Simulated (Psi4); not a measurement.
# TPSS/def2-SVP run of CBrF3 (bromofluoroform)

Aim: the vertical singlet–triplet gap of CBrF3 (bromofluoroform) at TPSS/def2-SVP, from 2 runs. 

Program for the calculation: Psi4 1.11.

3 further runs of the same task are left out: 3 that didn't finish.

**The experiment to reproduce.**

From NIST CCCBDB, for the gas: dipole moment 0.64 D.

The results are compared with them further down.

## 1. The system as given

The species is CBrF3 (5 atoms), meant as a singlet with charge 0. SMILES: `FC(F)(F)Br`. The shape is that of a PBE0-D4/def2-TZVP optimisation.

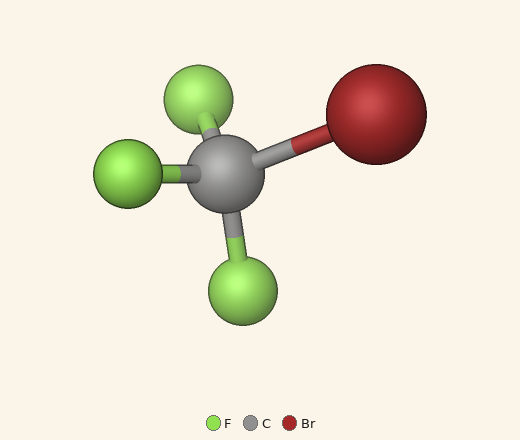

Viewed from a chosen angle; fluorine green, carbon grey, bromine red.

## 2. Energy and gradient at TPSS/def2-SVP

File calc.py:

```python
import psi4

psi4.set_memory(2200000000)
psi4.set_num_threads(1)
psi4.set_output_file('run.log', False)

molecule = psi4.geometry("""
0 1
F      0.037000     0.053990     1.362470
C      0.040800    -0.093400     0.049910
F     -0.703820    -1.138350    -0.263400
F      1.279480    -0.318030    -0.349770
Br    -0.653460     1.495800    -0.799190
symmetry c1
no_reorient
no_com
""")

options = {'basis': 'def2-SVP', 'puream': True, 'e_convergence': 1e-09, 'd_convergence': 1e-08, 'scf_type': 'pk', 'dft_radial_points': 99, 'dft_spherical_points': 590}
psi4.set_options(options)

e_tot, wfn = psi4.gradient('tpss', molecule=molecule, return_wfn=True)
psi4.oeprop(wfn, 'WIBERG_LOWDIN_INDICES', 'DIPOLE', 'QUADRUPOLE')
print('gradient / Eh bohr^-1')
print(e_tot.np.round(6))
print(f'energy = {wfn.energy():.10f} Eh')
for k, v in sorted(psi4.core.scalar_variables().items()):
    print(f'{k:45s} {v:18.10f}')
```

On the command line:

```bash
$ python calc.py
```

run.log, cut to the lines that bear on the results:

```text
[...]
  Running in c1 symmetry.
[...]
  Nuclear repulsion =  368.321308079113464
[...]
  Multiplicity = 1
[...]
  Nalpha       = 34
  Nbeta        = 34
[...]
    Number of basis functions: 88
[...]
   @RKS iter   1: -2910.78886141205885   -1.02515e+00   1.66884e-02 ADIIS/DIIS
[...]
   @RKS iter  10: -2911.15138129470051   -6.09361e-11   8.90399e-09 DIIS
[...]
    Orbital Energies [Eh]
    ---------------------
    Doubly Occupied:
       1A   -481.685772     2A    -61.939449     3A    -55.790760
       4A    -55.786266     5A    -55.786266     6A    -24.476338
       7A    -24.476256     8A    -24.476255     9A    -10.292776
      10A     -8.498227    11A     -6.348448    12A     -6.333079
      13A     -6.333079    14A     -2.514136    15A     -2.510237
      16A     -2.510237    17A     -2.498690    18A     -2.498690
      19A     -1.256698    20A     -1.162975    21A     -1.162974
      22A     -0.773554    23A     -0.643493    24A     -0.567541
      25A     -0.567540    26A     -0.532933    27A     -0.436346
      28A     -0.436345    29A     -0.402838    30A     -0.402837
      31A     -0.375589    32A     -0.357315    33A     -0.283917
      34A     -0.283917
[...]
  @RKS Final Energy: -2911.15138129470051
   => Energetics <=
    Nuclear Repulsion Energy =            368.3213080791134644
    One-Electron Energy =               -4783.2054567147924899
    Two-Electron Energy =                1631.8021306684279352
    DFT Exchange-Correlation Energy =    -128.0693633274496221
    Empirical Dispersion Energy =           0.0000000000000000
    VV10 Nonlocal Energy =                  0.0000000000000000
    Total Energy =                      -2911.1513812947005135
[...]
  -Total Gradient:
     Atom            X                  Y                   Z
    ------   -----------------  -----------------  -----------------
       1        0.000426061721    -0.002594049518    -0.015179820594
       2        0.000812841861    -0.001860454355     0.000993028013
       3        0.009222233604     0.011579590415     0.004157513746
       4       -0.014383578688     0.001813274614     0.005196208996
       5        0.003925457239    -0.008981477272     0.004799699002
[...]
 Multipole Moments:
 ------------------------------------------------------------------------------------
     Multipole            Electronic (a.u.)      Nuclear  (a.u.)        Total (a.u.)
 ------------------------------------------------------------------------------------
 L = 1.  Multiply by 2.5417464519 to convert [e a0] to [Debye]
 Dipole X            :         32.3135796          -32.3376738           -0.0240941
 Dipole Y            :        -73.9674780           74.0226321            0.0551541
 Dipole Z            :         39.5196463          -39.5491143           -0.0294681
 Magnitude           :                                                    0.0670140
 L = 2.  Multiply by 1.3450342976 to convert [e a0^2] to [Debye ang]
 Quadrupole XX       :       -150.5150188          121.9859419          -28.5290769
 Quadrupole XY       :        109.0121482         -109.5136765           -0.5015283
[...]
```

On the terminal:

```text
gradient / Eh bohr^-1
[[ 0.000426 -0.002594 -0.01518 ]
 [ 0.000813 -0.00186   0.000993]
 [ 0.009222  0.01158   0.004158]
 [-0.014384  0.001813  0.005196]
 [ 0.003925 -0.008981  0.0048  ]]
energy = -2911.1513812947 Eh
CURRENT ENERGY                                  -2911.1513812947
CURRENT REFERENCE ENERGY                        -2911.1513812947
DD SOLVATION ENERGY                                 0.0000000000
DFT FUNCTIONAL TOTAL ENERGY                     -2911.1513812947
DFT TOTAL ENERGY                                -2911.1513812947
DFT VV10 ENERGY                                     0.0000000000
DFT XC ENERGY                                    -128.0693633274
GRID ELECTRONS ALPHA                               34.0000000833
GRID ELECTRONS BETA                                34.0000000833
GRID ELECTRONS TOTAL                               68.0000001666
NUCLEAR REPULSION ENERGY                          368.3213080791
ONE-ELECTRON ENERGY                             -4783.2054567148
PCM POLARIZATION ENERGY                             0.0000000000
PE ENERGY                                           0.0000000000
SCF ITERATION ENERGY                            -2911.1513812947
SCF ITERATIONS                                     10.0000000000
SCF TOTAL ENERGY                                -2911.1513812947
TWO-ELECTRON ENERGY                              1631.8021306684
XC GRID RADIAL POINTS                              99.0000000000
XC GRID SPHERICAL POINTS                          590.0000000000
XC GRID TOTAL POINTS                           273826.0000000000
```

It took 20 s on 1 thread of Intel Xeon 6975P-C (Granite Rapids), shared host; peak memory 0.98 GiB.

## 3. The triplet at the same level

File job.inp:

```
memory 2200 mb

molecule {
  0 3
  F      0.037000     0.053990     1.362470
  C      0.040800    -0.093400     0.049910
  F     -0.703820    -1.138350    -0.263400
  F      1.279480    -0.318030    -0.349770
  Br    -0.653460     1.495800    -0.799190
  symmetry c1
  no_reorient
  no_com
}

set basis def2-SVP
set reference uks
set puream true
set e_convergence 1e-09
set d_convergence 1e-08
set scf_type pk
set dft_radial_points 99
set dft_spherical_points 590
set maxiter 100

energy_value, wavefunction = gradient("tpss", return_wfn=True)
oeprop(wavefunction, "WIBERG_LOWDIN_INDICES", "DIPOLE", "MULLIKEN_CHARGES", title="TPSS")
```

On the command line:

```bash
$ psi4 -n 1 job.inp job.out
```

job.out, cut to the lines that bear on the results:

```text
[...]
  Running in c1 symmetry.
[...]
  Nuclear repulsion =  368.321308079113464
[...]
  Multiplicity = 3
[...]
  Nalpha       = 35
  Nbeta        = 33
[...]
    Number of basis functions: 88
[...]
   @UKS iter   1: -2910.61668465509001   -8.52970e-01   1.60009e-02 ADIIS/DIIS
[...]
   @UKS iter  42: -2910.92840267360998   -2.09184e-11   5.36602e-09 DIIS
[...]
   @S^2 Observed:                2.003344767E+00
[...]
  @UKS Final Energy: -2910.92840267360998
   => Energetics <=
    Nuclear Repulsion Energy =            368.3213080791134644
    One-Electron Energy =               -4782.8735832867887439
    Two-Electron Energy =                1631.7820957035730771
    DFT Exchange-Correlation Energy =    -128.1582231695076928
    Empirical Dispersion Energy =           0.0000000000000000
    VV10 Nonlocal Energy =                  0.0000000000000000
    Total Energy =                      -2910.9284026736099804
[...]
  -Total Gradient:
     Atom            X                  Y                   Z
    ------   -----------------  -----------------  -----------------
       1       -0.000786722827     0.000334446084    -0.038329883452
       2       -0.037391905120     0.096734941881    -0.053865182981
       3        0.019237426083     0.032629316748     0.005689680154
       4       -0.037464311665     0.006228115507     0.012481065725
       5        0.056407248273    -0.135967472957     0.073990842066
[...]
 Multipole Moments:
 ------------------------------------------------------------------------------------
     Multipole            Electronic (a.u.)      Nuclear  (a.u.)        Total (a.u.)
 ------------------------------------------------------------------------------------
 L = 1.  Multiply by 2.5417464519 to convert [e a0] to [Debye]
 Dipole X            :         32.1921944          -32.3376738           -0.1454793
 Dipole Y            :        -73.6339759           74.0226321            0.3886563
 Dipole Z            :         39.3305341          -39.5491143           -0.2185802
 Magnitude           :                                                    0.4690365
[...]
```

It took 87 s on 1 thread of Intel Xeon 6975P-C (Granite Rapids), shared host; peak memory 0.99 GiB.

## 4. What came out

Level: TPSS/def2-SVP.

```
                                        quantity           value
                           singlet: total energy  -2911.15138 Eh
                          singlet: dipole moment          0.17 D
                            singlet: HOMO energy        -7.73 eV
                            singlet: LUMO energy        -1.48 eV
                          singlet: HOMO–LUMO gap         6.24 eV
               singlet: largest force on an atom      0.792 eV/Å
                           triplet: total energy  -2910.92840 Eh
                          triplet: dipole moment          1.19 D
     triplet: HOMO energy (highest over α and β)        -1.79 eV
                                   triplet: ⟨S²⟩           2.003
               triplet: largest force on an atom      8.472 eV/Å
vertical energy of the triplet above the singlet        6.068 eV
```

At this shape the triplet lies 6.07 eV (140 kcal/mol) above the singlet. The largest force (singlet) is 0.79 eV/Å: the shape isn't a stationary point for this species at this level. At TPSS/def2-SVP: Experiment gives 0.64 D for the dipole moment (NIST CCCBDB), so the computed value is 0.47 D (73 %) too low.
